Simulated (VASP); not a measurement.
# Band structure of SnAs

SnAs (space group Fm3̄m, No. 225); a = 5.734 Å. The plot shows bands taken from an r²SCAN calculation with spin–orbit coupling by VASP (7 × 7 × 7 k-points). Zero is the Fermi level.

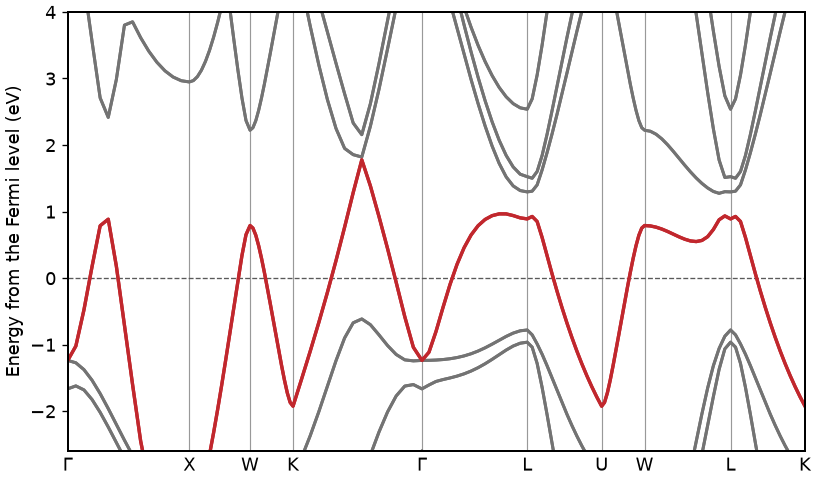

There is no gap: one band passes through the Fermi level on the path, each holding both spins. It runs from −3.51 eV at X to 1.78 eV between Γ and K (about 47 % of the way from Γ).

The run (VASP, SCF and bands, r2SCAN+rVV10, spin-orbit, SnAs, 2 atoms, k-mesh 7×7×7, cutoff 400 eV) took 22 min on 2 MPI ranks of AMD EPYC 7R43 (Zen 3), shared host.
